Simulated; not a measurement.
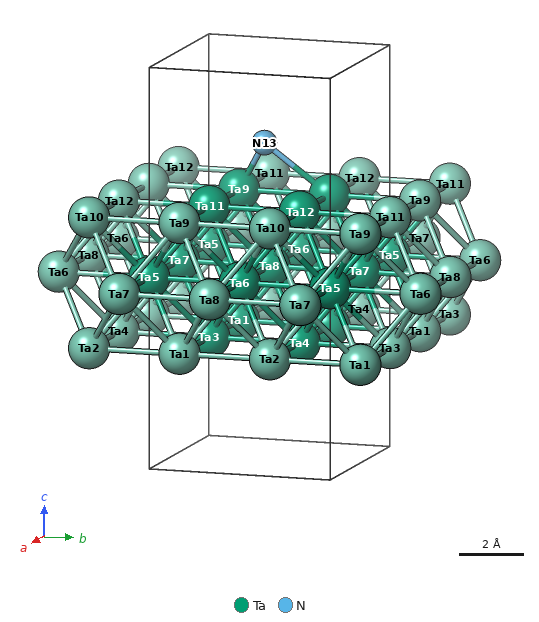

The input geometry (ball-and-stick view of the cell of the calculation, with the vacuum cut short, seen slightly off an axis; neighbours outside the cell are drawn fainter; atoms are numbered from 1 in the order of the input). An atom can appear more than once, as a periodic image.

**Geometry relaxation of Ta12N (part 1 of 2)**

Ta12N (slab, 13 atoms in the cell), computed with DFT PBE, scalar-relativistic, plane waves, PAW, PAW set soft_1, no spin polarisation.

The structure derives from an entry of the Crystallography Open Database. The input holds or restrains some coordinates. Forces given for the steps count only the free coordinates. Figures and captions count atoms from 1; the log counts them from 0 in places.

### Output
```
Engine: dft, x86_64-unknown-linux-gnu
Pseudopotentials: kind: paw
Pseudopotential: Ta, paw, valence charge 13, recommended cutoff 420 eV (normal), [file]
Pseudopotential: N, paw, valence charge 5, recommended cutoff 420 eV (normal), [file]
Functional definition: PBE
  parameter kappa = 0.804
  parameter beta = 0.06672455060314922
  exchange = pbe_x(kappa = kappa, mu = beta*pi^2/3)
  correlation = pbe_c(beta = beta)
Crystal: 13 atoms, lattice volume = 701.803 Å³
Basis set: ecut = 420 eV, 13665 PW (Γ), exchange–correlation on 80×80×270 points (8 copies of the dense FFT grid, shifted against one another)
Bands: 97, of which v1, the nominal top of the filled ones, is band 81 counted from 1 (80 counted from 0)
Symmetry: 1 space group operations
Space group: P1 (ITA 1), of the structure as read, at distance tolerance 8.9e-5 Å
k-points: 13 of 25 (time reversal used)
Non-local potential: Ta, projectors of the file, l = 0: 3, l = 1: 2, l = 2: 2, l = 3: 1
Non-local potential: N, projectors of the file, l = 0: 2, l = 1: 2, l = 2: 1
PAW form: soft (Blöchl's): semilocal exchange-correlation on the pseudo side does not see the compensation charge
PAW one-centre angular grid: Ta, 590 points (default); XC on 64 Gauss nodes
PAW one-centre angular grid: N, 110 points (default); XC on 64 Gauss nodes
Initial density: superposition of atomic densities (neutral atoms: chi_scale 0, normalization atom)
Initial wavefunctions: pseudopotential atomic-orbital guess
Functional: x = pbe(κ = 0.804, μ = 0.2195149727645171), c = pbe(β = 0.06672455060314922)
SCF iter   1: F=—  HF=-119579.732130 eV  |F-HF|=—  |Δ(HF+E_count)|=         —  Δρ=5.14e-2  dr2=9.44e1  ethr=3.10e-3  p=-0.000 e·Å  D=-1.92e-6 V/Å  ΔV_dip=0.00 eV  dr2_dipole=6.55e0  V_vac-E_F(+/−)=6.62/6.62 eV  ⟨swp⟩=8.7  Hψ=5838  notcnv=0
efield: sawtooth ramp at fractional position 0.8311 (placed from the atoms, in the widest stretch of the axis that holds none; the zero of the levels goes with the place), width 0.0400; the density the first Hamiltonian is built on has a dipole p = -0.000 e·Å; the dipole correction subtracts the counter field D = -1.92e-6 V/Å, which shifts the + side's vacuum level by +0.00 eV against the − side's; the planar-averaged density in the ramp window peaks in size at 3.8e-6 e/Å³
preconditioner: auto → LDOS  [metal: Δε(μ)=0.071 eV  Ē_g=4.221 eV  σ=0.100 eV  W_gap=0.36  n_scr=104 (ndim 8)  ℏωp=11.3 eV  f_vac=0.550  D(μ)=14.39/eV (n_scr^D=84)  β→1.0]
SCF iter   2: F=—  HF=-119585.562410 eV  |F-HF|=—  |Δ(HF+E_count)|=    5.83e0  Δρ=8.73e-2  dr2=1.55e2  ethr=3.10e-3  p=-0.402 e·Å  D=-1.04e-1 V/Å  ΔV_dip=2.04 eV  dr2_dipole=3.11e1  V_vac-E_F(+/−)=5.19/3.15 eV  ⟨swp⟩=5.6  Hψ=3584  notcnv=0  defer=76
SCF iter   3: F=—  HF=-119568.924148 eV  |F-HF|=—  |Δ(HF+E_count)|=    1.66e1  Δρ=1.83e-2  dr2=2.20e0  ethr=3.10e-3  p=-0.123 e·Å  D=-3.16e-2 V/Å  ΔV_dip=0.62 eV  dr2_dipole=4.90e-2  V_vac-E_F(+/−)=5.22/4.60 eV  ⟨swp⟩=3.7  Hψ=2599  notcnv=0  defer=72
SCF iter   4: F=—  HF=-119568.831700 eV  |F-HF|=—  |Δ(HF+E_count)|=   9.24e-2  Δρ=5.99e-3  dr2=3.36e-1  ethr=1.37e-3  p=-0.160 e·Å  D=-4.13e-2 V/Å  ΔV_dip=0.81 eV  dr2_dipole=7.45e-6  V_vac-E_F(+/−)=5.46/4.65 eV  ⟨swp⟩=2.4  Hψ=2031  notcnv=0  defer=69
SCF iter   5: F=—  HF=-119568.814878 eV  |F-HF|=—  |Δ(HF+E_count)|=   1.68e-2  Δρ=1.81e-3  dr2=2.34e-2  ethr=2.09e-4  p=-0.170 e·Å  D=-4.39e-2 V/Å  ΔV_dip=0.86 eV  dr2_dipole=1.13e-3  V_vac-E_F(+/−)=5.45/4.58 eV  ⟨swp⟩=2.0  Hψ=1908  notcnv=0  defer=69
SCF iter   6: F=—  HF=-119568.822612 eV  |F-HF|=—  |Δ(HF+E_count)|=   7.73e-3  Δρ=7.05e-4  dr2=4.76e-3  ethr=1.45e-5  p=-0.178 e·Å  D=-4.60e-2 V/Å  ΔV_dip=0.90 eV  dr2_dipole=3.97e-4  V_vac-E_F(+/−)=5.46/4.55 eV  ⟨swp⟩=3.2  Hψ=1920  notcnv=0  defer=69
SCF iter   7: F=—  HF=-119568.822599 eV  |F-HF|=—  |Δ(HF+E_count)|=   1.23e-5  Δρ=1.87e-4  dr2=2.86e-4  ethr=2.96e-6  p=-0.177 e·Å  D=-4.56e-2 V/Å  ΔV_dip=0.90 eV  dr2_dipole=2.74e-5  V_vac-E_F(+/−)=5.46/4.56 eV  ⟨swp⟩=2.2  Hψ=1672  notcnv=0  defer=69
SCF iter   8: F=—  HF=-119568.822670 eV  |F-HF|=—  |Δ(HF+E_count)|=   7.06e-5  Δρ=4.83e-5  dr2=2.87e-5  ethr=1.78e-7  p=-0.176 e·Å  D=-4.53e-2 V/Å  ΔV_dip=0.89 eV  dr2_dipole=4.44e-6  V_vac-E_F(+/−)=5.45/4.56 eV  ⟨swp⟩=3.3  Hψ=2291  notcnv=0  defer=69
SCF iter   9: F=-119568.822681 eV  HF=-119568.822681 eV  |F-HF|=1.43e-7  |Δ(HF+E_count)|=   1.14e-5  Δρ=1.54e-5  dr2=2.99e-6  ethr=9.70e-9  p=-0.175 e·Å  D=-4.51e-2 V/Å  ΔV_dip=0.89 eV  dr2_dipole=5.42e-9  V_vac-E_F(+/−)=5.44/4.56 eV  ⟨swp⟩=30.2  Hψ=14254  notcnv=0
SCF 1 converged in 9 iterations: F = -119568.822681 eV  dr2 = 2.99e-6
  Residual-converged pass: ⟨swp⟩=1.1  Hψ=1314  notcnv=0  max |occ|·‖R‖ = 7.1e-9 eV (tolerance 1.0e-8 eV)  dr2=2.99e-6  dr2_onsite=2.57e-8  max |Δocc| = 1.2e-10
  greatest PAW one-centre occupation: 0.999 electrons in one spin orbital (limit 2), on the Ta atom at site 4 (counted from 0), in its partial waves of l = 0
relax step   1: F+E_penalty+E_count = -119568.82268123 eV  Δ(F+E_penalty+E_count) = +0.000e0 eV  max|allowed force component| = 3.641e0 eV/Å  Δτ_max = 0.0000 Å  (9 SCF iters, dr2 threshold 1.56e-5 eV, accepted)
Initial density: handed on by an earlier stage of this run
Initial wavefunctions: those handed on with the density
iter 1 solved again at ethr=2.04e-4 eV; its pass at ethr=3.10e-3 eV (dr2=3.28e-1 eV) is discarded
SCF iter   1: F=—  HF=-119569.350692 eV  |F-HF|=—  |Δ(HF+E_count)|=         —  Δρ=7.37e-3  dr2=3.52e-1  ethr=2.04e-4  p=-0.175 e·Å  D=-4.51e-2 V/Å  ΔV_dip=0.89 eV  dr2_dipole=4.76e-4  V_vac-E_F(+/−)=5.44/4.56 eV  ⟨swp⟩=2.0  Hψ=4009  notcnv=0  defer=68
efield: sawtooth ramp at fractional position 0.8311 (handed on by an earlier solve), width 0.0400; the density the first Hamiltonian is built on has a dipole p = -0.175 e·Å; the dipole correction subtracts the counter field D = -4.51e-2 V/Å, which shifts the + side's vacuum level by +0.89 eV against the − side's; the planar-averaged density in the ramp window peaks in size at 5.8e-6 e/Å³
preconditioner: auto → LDOS  [metal: Δε(μ)=0.013 eV  Ē_g=3.587 eV  σ=0.100 eV  W_gap=0.07  n_scr=104 (ndim 8)  ℏωp=11.3 eV  f_vac=0.559  D(μ)=16.57/eV (n_scr^D=92)  β→1.0]
SCF iter   2: F=—  HF=-119569.295310 eV  |F-HF|=—  |Δ(HF+E_count)|=   5.54e-2  Δρ=3.29e-3  dr2=8.48e-2  ethr=2.04e-4  p=-0.112 e·Å  D=-2.89e-2 V/Å  ΔV_dip=0.57 eV  dr2_dipole=2.26e-3  V_vac-E_F(+/−)=5.12/4.55 eV  ⟨swp⟩=2.6  Hψ=2305  notcnv=0  defer=68
SCF iter   3: F=—  HF=-119569.284318 eV  |F-HF|=—  |Δ(HF+E_count)|=   1.10e-2  Δρ=7.65e-4  dr2=7.06e-3  ethr=5.27e-5  p=-0.118 e·Å  D=-3.04e-2 V/Å  ΔV_dip=0.60 eV  dr2_dipole=2.67e-4  V_vac-E_F(+/−)=5.16/4.56 eV  ⟨swp⟩=2.4  Hψ=1801  notcnv=0  defer=68
SCF iter   4: F=—  HF=-119569.283251 eV  |F-HF|=—  |Δ(HF+E_count)|=   1.07e-3  Δρ=1.60e-4  dr2=4.31e-4  ethr=4.39e-6  p=-0.113 e·Å  D=-2.91e-2 V/Å  ΔV_dip=0.57 eV  dr2_dipole=2.62e-5  V_vac-E_F(+/−)=5.13/4.56 eV  ⟨swp⟩=3.0  Hψ=2040  notcnv=0  defer=68
SCF iter   5: F=-119569.283286 eV  HF=-119569.283330 eV  |F-HF|=4.46e-5  |Δ(HF+E_count)|=   7.92e-5  Δρ=6.35e-5  dr2=7.93e-5  ethr=6.21e-8  p=-0.111 e·Å  D=-2.85e-2 V/Å  ΔV_dip=0.56 eV  dr2_dipole=5.39e-6  V_vac-E_F(+/−)=5.12/4.56 eV  ⟨swp⟩=25.0  Hψ=14344  notcnv=0
SCF 2 converged in 5 iterations: F = -119569.283286 eV  dr2 = 7.93e-5
relax step   2: F+E_penalty+E_count = -119569.28328558 eV  Δ(F+E_penalty+E_count) = -4.606e-1 eV  max|allowed force component| = 7.376e-1 eV/Å  Δτ_max = 0.1950 Å  (5 SCF iters, dr2 threshold 1.00e-4 eV, accepted)
SCF iter   1: F=—  HF=-119569.299049 eV  |F-HF|=—  |Δ(HF+E_count)|=         —  Δρ=1.48e-3  dr2=1.51e-2  ethr=9.12e-5  p=-0.111 e·Å  D=-2.85e-2 V/Å  ΔV_dip=0.56 eV  dr2_dipole=2.36e-5  V_vac-E_F(+/−)=5.12/4.56 eV  ⟨swp⟩=2.0  Hψ=2177  notcnv=0  defer=31
efield: sawtooth ramp at fractional position 0.8311 (handed on by an earlier solve), width 0.0400; the density the first Hamiltonian is built on has a dipole p = -0.111 e·Å; the dipole correction subtracts the counter field D = -2.85e-2 V/Å, which shifts the + side's vacuum level by +0.56 eV against the − side's; the planar-averaged density in the ramp window peaks in size at 5.9e-6 e/Å³
preconditioner: auto → LDOS  [metal: Δε(μ)=0.022 eV  Ē_g=3.578 eV  σ=0.100 eV  W_gap=0.12  n_scr=104 (ndim 8)  ℏωp=11.3 eV  f_vac=0.560  D(μ)=16.69/eV (n_scr^D=92)  β→1.0]
SCF iter   2: F=—  HF=-119569.296145 eV  |F-HF|=—  |Δ(HF+E_count)|=   2.90e-3  Δρ=6.77e-4  dr2=3.81e-3  ethr=9.38e-6  p=-0.097 e·Å  D=-2.51e-2 V/Å  ΔV_dip=0.49 eV  dr2_dipole=3.33e-5  V_vac-E_F(+/−)=5.05/4.56 eV  ⟨swp⟩=3.0  Hψ=2502  notcnv=0  defer=35
SCF iter   3: F=—  HF=-119569.295545 eV  |F-HF|=—  |Δ(HF+E_count)|=   6.00e-4  Δρ=1.48e-4  dr2=2.90e-4  ethr=2.36e-6  p=-0.098 e·Å  D=-2.53e-2 V/Å  ΔV_dip=0.50 eV  dr2_dipole=8.38e-6  V_vac-E_F(+/−)=5.06/4.56 eV  ⟨swp⟩=2.8  Hψ=1807  notcnv=0  defer=35
SCF iter   4: F=-119569.295499 eV  HF=-119569.295511 eV  |F-HF|=1.21e-5  |Δ(HF+E_count)|=   3.36e-5  Δρ=4.11e-5  dr2=3.15e-5  ethr=2.11e-8  p=-0.097 e·Å  D=-2.50e-2 V/Å  ΔV_dip=0.49 eV  dr2_dipole=1.09e-6  V_vac-E_F(+/−)=5.05/4.56 eV  ⟨swp⟩=21.0  Hψ=13994  notcnv=0
SCF 3 converged in 4 iterations: F = -119569.295499 eV  dr2 = 3.15e-5
relax step   3: F+E_penalty+E_count = -119569.29549903 eV  Δ(F+E_penalty+E_count) = -1.221e-2 eV  max|allowed force component| = 1.384e-1 eV/Å  Δτ_max = 0.0398 Å  (4 SCF iters, dr2 threshold 3.40e-5 eV, accepted)
SCF iter   1: F=—  HF=-119569.295995 eV  |F-HF|=—  |Δ(HF+E_count)|=         —  Δρ=2.18e-4  dr2=3.10e-4  ethr=2.16e-6  p=-0.097 e·Å  D=-2.50e-2 V/Å  ΔV_dip=0.49 eV  dr2_dipole=5.28e-6  V_vac-E_F(+/−)=5.05/4.56 eV  ⟨swp⟩=2.0  Hψ=2018  notcnv=0
efield: sawtooth ramp at fractional position 0.8311 (handed on by an earlier solve), width 0.0400; the density the first Hamiltonian is built on has a dipole p = -0.097 e·Å; the dipole correction subtracts the counter field D = -2.50e-2 V/Å, which shifts the + side's vacuum level by +0.49 eV against the − side's; the planar-averaged density in the ramp window peaks in size at 5.9e-6 e/Å³
preconditioner: auto → LDOS  [metal: Δε(μ)=0.020 eV  Ē_g=3.571 eV  σ=0.100 eV  W_gap=0.11  n_scr=104 (ndim 8)  ℏωp=11.3 eV  f_vac=0.560  D(μ)=16.68/eV (n_scr^D=92)  β→1.0]
SCF iter   2: F=—  HF=-119569.295959 eV  |F-HF|=—  |Δ(HF+E_count)|=   3.56e-5  Δρ=1.02e-4  dr2=9.88e-5  ethr=1.92e-7  p=-0.098 e·Å  D=-2.53e-2 V/Å  ΔV_dip=0.50 eV  dr2_dipole=3.58e-6  V_vac-E_F(+/−)=5.05/4.56 eV  ⟨swp⟩=3.0  Hψ=2564  notcnv=0
SCF iter   3: F=—  HF=-119569.295949 eV  |F-HF|=—  |Δ(HF+E_count)|=   1.02e-5  Δρ=1.90e-5  dr2=3.63e-6  ethr=6.14e-8  p=-0.098 e·Å  D=-2.53e-2 V/Å  ΔV_dip=0.50 eV  dr2_dipole=4.78e-8  V_vac-E_F(+/−)=5.05/4.56 eV  ⟨swp⟩=2.5  Hψ=1750  notcnv=0
SCF iter   4: F=-119569.295949 eV  HF=-119569.295949 eV  |F-HF|=4.22e-9  |Δ(HF+E_count)|=   5.38e-8  Δρ=4.71e-6  dr2=3.39e-7  ethr=7.43e-10  p=-0.098 e·Å  D=-2.53e-2 V/Å  ΔV_dip=0.50 eV  dr2_dipole=3.01e-8  V_vac-E_F(+/−)=5.05/4.56 eV  ⟨swp⟩=17.8  Hψ=11463  notcnv=0
SCF 4 converged in 4 iterations: F = -119569.295949 eV  dr2 = 3.39e-7
relax step   4: F+E_penalty+E_count = -119569.29594884 eV  Δ(F+E_penalty+E_count) = -4.498e-4 eV  max|allowed force component| = 1.243e-3 eV/Å  Δτ_max = 0.0060 Å  (4 SCF iters, dr2 threshold 1.20e-6 eV, accepted)
iter 1 solved again at ethr=2.11e-10 eV; its pass at ethr=3.10e-3 eV (dr2=3.40e-7 eV) is discarded
SCF iter   1: F=—  HF=-119569.295706 eV  |F-HF|=—  |Δ(HF+E_count)|=         —  Δρ=4.71e-6  dr2=3.40e-7  ethr=2.11e-10  p=-0.098 e·Å  D=-2.53e-2 V/Å  ΔV_dip=0.50 eV  dr2_dipole=3.07e-8  V_vac-E_F(+/−)=5.05/4.56 eV  ⟨swp⟩=1.0  Hψ=3016  notcnv=0
efield: sawtooth ramp at fractional position 0.8311 (handed on by an earlier solve), width 0.0400; the density the first Hamiltonian is built on has a dipole p = -0.098 e·Å; the dipole correction subtracts the counter field D = -2.53e-2 V/Å, which shifts the + side's vacuum level by +0.50 eV against the − side's; the planar-averaged density in the ramp window peaks in size at 5.9e-6 e/Å³
preconditioner: auto → LDOS  [metal: Δε(μ)=0.020 eV  Ē_g=3.572 eV  σ=0.100 eV  W_gap=0.11  n_scr=104 (ndim 8)  ℏωp=11.3 eV  f_vac=0.560  D(μ)=16.67/eV (n_scr^D=92)  β→1.0]
SCF iter   2: F=—  HF=-119569.295949 eV  |F-HF|=—  |Δ(HF+E_count)|=   2.43e-4  Δρ=2.71e-6  dr2=1.04e-7  ethr=2.11e-10  p=-0.098 e·Å  D=-2.53e-2 V/Å  ΔV_dip=0.50 eV  dr2_dipole=4.84e-10  V_vac-E_F(+/−)=5.05/4.56 eV  ⟨swp⟩=2.0  Hψ=1972  notcnv=0
SCF iter   3: F=-119569.295949 eV  HF=-119569.295949 eV  |F-HF|=4.45e-9  |Δ(HF+E_count)|=   5.25e-8  Δρ=1.16e-6  dr2=1.95e-8  ethr=6.21e-11  p=-0.098 e·Å  D=-2.53e-2 V/Å  ΔV_dip=0.50 eV  dr2_dipole=2.41e-10  V_vac-E_F(+/−)=5.05/4.56 eV  ⟨swp⟩=11.1  Hψ=9022  notcnv=0
SCF 5 converged in 3 iterations: F = -119569.295949 eV  dr2 = 1.95e-8
relax step   5: F+E_penalty+E_count = -119569.29594910 eV  Δ(F+E_penalty+E_count) = -2.584e-7 eV  max|allowed force component| = 1.185e-3 eV/Å  Δτ_max = 0.0000 Å  (3 SCF iters, accepted)
```

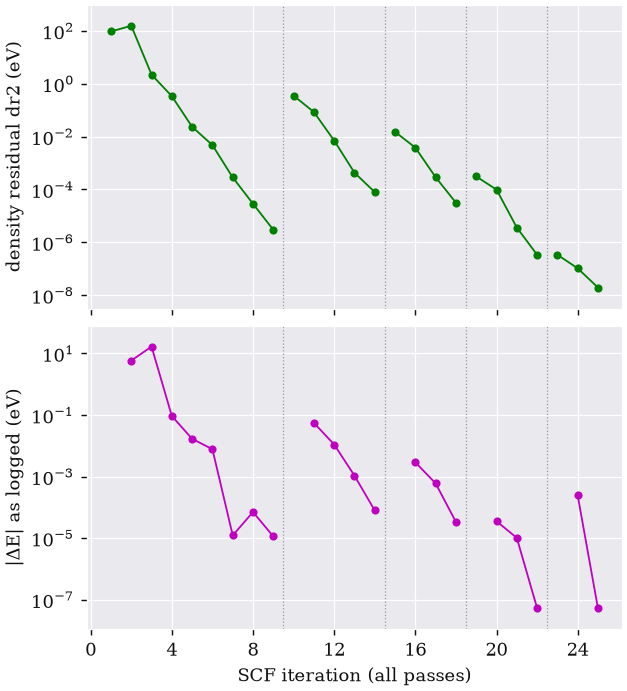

Convergence of the self-consistent field: density residual dr2 and size of the energy change against the SCF iteration. The dotted lines part the SCF passes of the relaxation: geometry steps, rejected trials and re-solves on a re-selected basis. The 5 passes take 3 to 9 iterations each, 25 in all.

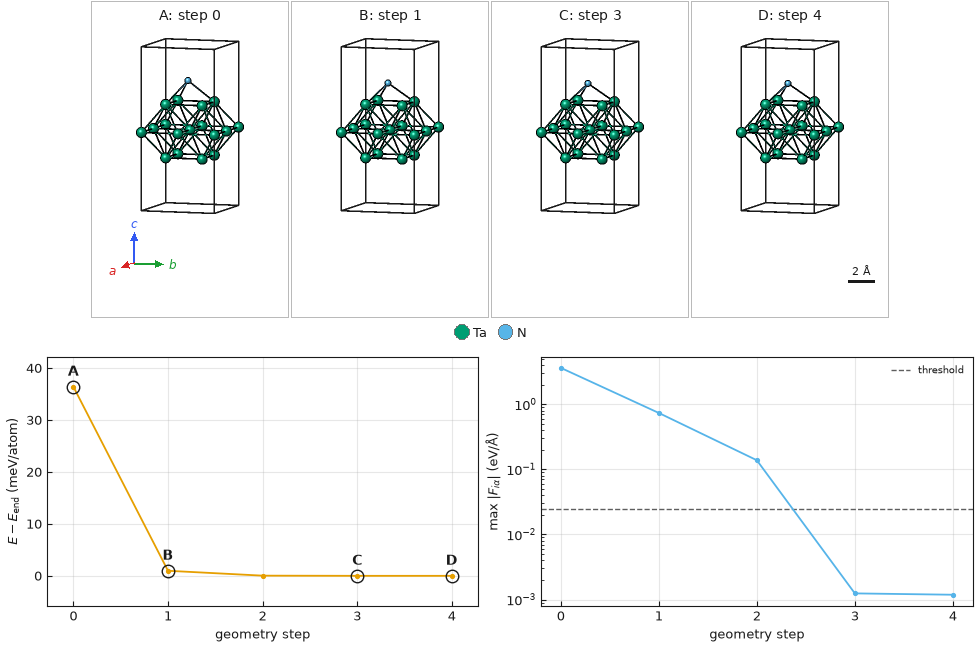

Frames of the restrained relaxation (ball-and-stick view of the cell of the calculation, with the vacuum cut short, seen slightly off an axis) above the curves, on which the letters mark them (the first geometry is step 0 here and step 1 in the log).

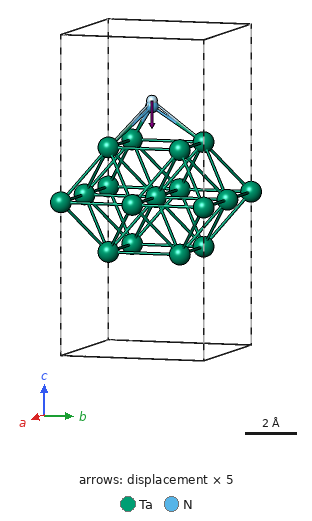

Start (faint) and end (solid) with the displacements as pink arrows, magnified 5 times (ball-and-stick view of the cell of the calculation, with the vacuum cut short, seen slightly off an axis). The atom that moves furthest is N13 (0.23 Å). Ta stays in place. The lattice vectors keep their values. Among the contacts that change: Ta9–N13 1.982 → 1.797 Å, Ta10–N13 2.627 → 2.490 Å, Ta11–N13 3.142 → 3.029 Å. Among the angles that change: Ta9–N13–Ta10 79.4° → 86.7°, Ta10–N13–Ta11 93.7° → 99.4°, Ta9–N13–Ta11 66.9° → 71.3°. Over 4 geometry steps the energy falls by 36.4 meV per atom. Largest force component: 3.6 eV/Å at the start, 0.0012 eV/Å at the end. (Atoms are counted from 1 in the order of the input.)

```
WARN: The output density's exchange-correlation potential varies sharply where the density is thin. Do not read a vacuum level from v_tot or v_xc, or from such a field of the output density. On a cell that repeats whose density bears no net charge and no dipole along the vacuum's axis use v_es (v_loc + v_h of the components); under efield.dipole_correction with no amplitude use v_es + v_field, which holds any external_charges[].barrier, or the levels of the report's work_function block, which leave it out; under a non-zero efield.amplitude the vacuum is tilted and has no level; on a cell that repeats and bears such a dipole with no correction it is tilted too, and efield.dipole_correction with no amplitude gives each side of its ramp a level where efield: is served; in a cell that repeats whose density bears a net charge (total_charge, or a fill off its count) it is curved and has none; of a slab under crystal.periodic whose density bears no net charge use v_es, which has a level on each side, short of where the two are joined; of another it falls or rises all the way out and has none; of a slab beside external_charges read slab_vacuum_level instead, which it has where they leave it neutral. The grid or the basis barely resolves most such structure, and the values can differ between equally converged runs; as a rule a tighter scf.convergence.dr2_threshold does not remove it. Where the density itself ripples (under the LDA too) a higher basis.ecutwfc lessens it. The files hold the spikes' plane waves up to the density's cutoff. Files: v_tot_of_output_density and the like, and their columns of v_z.tsv (output.write_potential); v_xc_of_output_density and the like, and their columns of v_comp_z.tsv (output.write_potential_components). Measured: with its Gaussian average of σ = 0.25 Å subtracted twice, the exchange-correlation potential is over 0.1 eV at 59 of the grid points where the equally averaged density (valence and model cores) is under 1e-3 e/Å³, and 0.278 eV at the most among them, at an averaged density of 9.1e-8 e/Å³. The input density's (outcome.potential() and, of a run that writes arrays, v_tot and v_xc) is over 0.1 eV, so measured, at 5 points of its own thin density, 0.105 eV at the most. See output.write_potential in the manual, Limitations
SCF converged after 3 iterations
Free energy (F): -119569.295949 eV
Harris-Foulkes:  -119569.295949 eV  (|F-HF|=4.45e-9)
Internal energy: -119569.212583 eV  (E = F + TS)
E sigma→0 (E₀):  -119569.254266 eV
Entropy (-TS):   -0.083366 eV (-6.413 meV/atom)
Fermi energy:    2.904481 eV
Dipole field:    D = -0.025305 V/Å  (p = -0.098142 e·Å, saw-weighted, corrected)
Work function:   Φ+ = 5.0540 eV   Φ− = 4.5561 eV
Levels:          The Fermi level and band energies are counted from a zero that moves with the ramp; work functions are not
```

Cost: a run of the PBE relaxation behind this (13 atoms in its input) took 99 s of wall time on 4 threads of Intel Xeon Platinum 8259CL (Skylake/Cascade Lake), with a peak memory of 1.9 GiB. Command: `dft run input.yaml --threads 4 --pin off --max-ram 12288MiB --backend cpu --events-out ev --progress --plain --runs-dir out`. The host was shared, and the program was a development build.
